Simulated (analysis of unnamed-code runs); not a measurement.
# Polaron hop: hole on S in SiS₂

In SiS₂ (Ibam) one electron was removed, and the hole traps itself on an S atom with the lattice distorted round it. The picture follows the energy (PBEsol+U, 72 atoms) while all atoms move in a straight line from the structure with the hole on one atom to that with it on another, 3.0 Å away, keeping the lowest state found at each point.

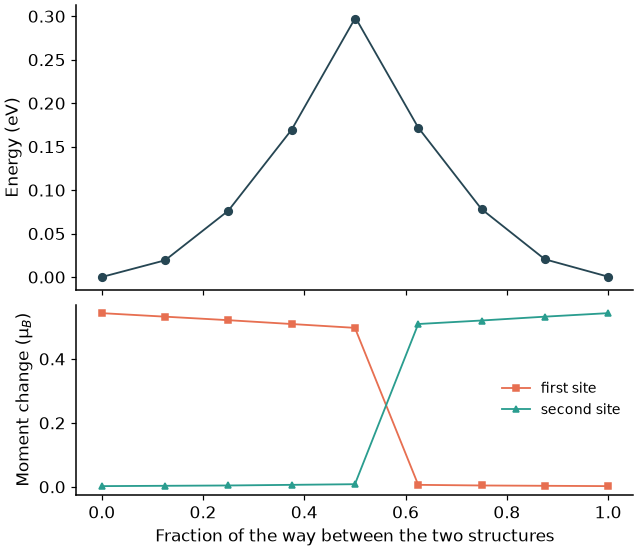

The energy rises to about 0.30 eV, where the state with the hole on the first atom crosses that with it on the second, 0.50 of the way along, and both ends are alike. At the start the hole sits on the first S atom, whose moment differs from that in the host by 0.54 μB; at the end it sits on the second. The straight line between the structures isn't the lowest path, and only a few of its points were run, so this is a rough figure for the barrier. Both the trapping and the barrier depend on the U that was chosen. The host's structure is taken as given; whether SiS₂ has it at room conditions isn't tested.

Unless a measurement is named, the values are calculated.

Wall times in the study that this comes from, which may hold more runs than are used here (SiS2, 72 atoms, k-mesh 1×1×1, cutoff 420 eV), all on 4 threads of AMD EPYC 9B45 (Zen 5), shared host:

| run | level | charge | runs | wall time |
| --- | --- | --- | --- | --- |
| relaxation of atoms | PBEsol+U | 0 | 1 | 20 s |
| relaxation of atoms | PBEsol+U, spin-polarised | +1 | 2 | 1.9 to 2.8 min each |
| SCF, from a saved state | PBEsol+U, spin-polarised | +1 | 10 | 15 to 17 s each |
| SCF | PBEsol+U, spin-polarised | +1 | 1 | 33 s |

Each time is that of one step. Some steps read the files of earlier runs, which need not all be listed here.
